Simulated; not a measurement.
# TaN+ (quartet): trial inputs and their diagnosis

2 inputs are run for TaN+ (quartet) as typed; the log has to tell whether the result can be used and what must change.

Computed with an electronic-structure code, Gaussian basis. Level: the settings change from run to run.

12 further runs of the same task are left out: 5 for a known fault of the program, 3 that didn't finish, 4 set aside as unsound or not needed. Runs told in other sessions of the task aren't counted.

## 1. The geometry

The geometry is a PBE0/def2-TZVP stationary point (not a proven minimum) of the parent state, kept for this charge and spin. No spin-orbit coupling is included. Elements past krypton take def2 core potentials.

2 atoms, charge 1, spin multiplicity 4.

Atoms are counted from 1 here; the program's logs count them from 0.

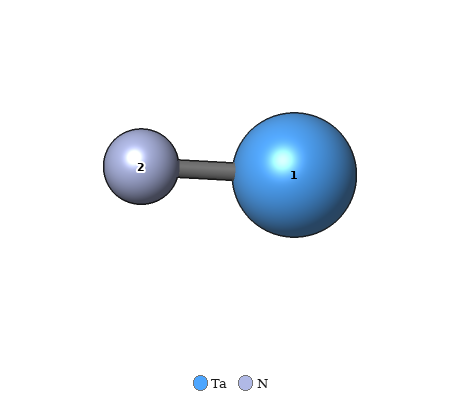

The structure; tantalum blue, nitrogen light blue; atoms are numbered from 1 in the order of the file.

As a file:

```xyz
2

Ta    0.0000    0.0000    0.0000
N     0.0000    0.0000    1.6460
```

## 2. Try 1

Input file in.yaml:

```yaml
crystal:
  periodic: [false, false, false]
  atoms:
    - {symbol: Ta, position_ang: [0.000000, 0.000000, 0.000000]}
    - {symbol: N, position_ang: [0.000000, 0.000000, 1.646000]}
basis:
  gaussian: {orbitals: def2-SVP}
total_charge: 1
correlation: {method: sc_nevpt2, electrons: valence, active_space: {window: {electrons: 5, orbitals: 5}}}
magnetization: {spin_polarized: true, initial_magnetization: 3}
```

On the command line:

```bash
$ dft run in.yaml --threads 1 --pin off --events-out ev --progress --plain --max-ram 2393MiB
```

What it wrote:

```text
Error: invalid value for `correlation.active_space`: it starts from restricted Hartree–Fock orbitals; set hamiltonian.xc: hf without magnetization.spin_polarized
```

Run time: 0.03 s. Hardware: 1 thread of Arm Neoverse V1, shared host.

Diagnosis: The run was refused. An active space is asked on unrestricted orbitals. Fix: drop spin_polarized: true.

## 3. Try 2

Input file in.yaml:

```yaml
crystal:
  periodic: [false, false, false]
  atoms:
    - {symbol: Ta, position_ang: [0.050000, 0.000000, 1.646000]}
    - {symbol: N, position_ang: [0.000000, 0.000000, 1.646000]}
basis:
  gaussian: {orbitals: def2-SVP, point_charges: [{charge: -1.00, position_ang: [3.204, 0.052, 0.842]}]}
total_charge: 1
magnetization: {spin_polarized: false, initial_magnetization: 3}
hamiltonian: {xc: {name: r2SCAN}, pseudopotentials: {relativity: none}}
correlation: {method: ccsd, electrons: outside_noble_gas}
accuracy: high
```

Same command.

What it wrote:

```text
Functional definition: r2SCAN
  name "r2SCAN"
  cite "Furness, Kaplan, Ning, Perdew & Sun, J. Phys. Chem. Lett. 11, 8208 (2020) doi:10.1021/acs.jpclett.0c02405"
  cite "Furness, Kaplan, Ning, Perdew & Sun, J. Phys. Chem. Lett. 11, 9248 (2020) doi:10.1021/acs.jpclett.0c03077"
  parent r2scan
  parameter k0 = 0.174
  parameter k1 = 0.065
  parameter a1 = 4.9479
  exchange = r2scan_x(k0 = k0, k1 = k1, a1 = a1)
  correlation = r2scan_c
688 factors; integrals over basis functions are off by at most 2.7e-9 eV
mean field evaluation 1: about 22267.2433 eV, gradient 6.6e1 eV
mean field evaluation 2: about 22267.2484 eV, gradient 6.6e1 eV
mean field evaluation 4: about 22265.1839 eV, gradient 7.6e0 eV
mean field evaluation 8: about 22264.9497 eV, gradient 2.1e0 eV
mean field evaluation 16: about 22264.9338 eV, gradient 4.0e-2 eV
mean field evaluation 32: about 22264.9219 eV, gradient 1.6e-3 eV
Error: SIGTERM received: run cancelled behind 36 evaluations of the mean field
```

Wall time 79 s (1 thread of Arm Neoverse V1, shared host).

What is wrong: The run was cut at its time limit. One atom lies on top of another. The shortest distance is 0.05 Å, against 1.65 Å in the geometry of step 1. Fix: restore its position.

## 4. How the runs ended

```tsv
try	level	ended	cause	time
1	NEVPT2(5,5)/def2-SVP	refused	an active space is asked on unrestricted orbitals	0.03 s
2	CCSD/def2-SVP	cut at its time limit	one atom lies on top of another	79 s
```

1 refused, 1 cut at its time limit.
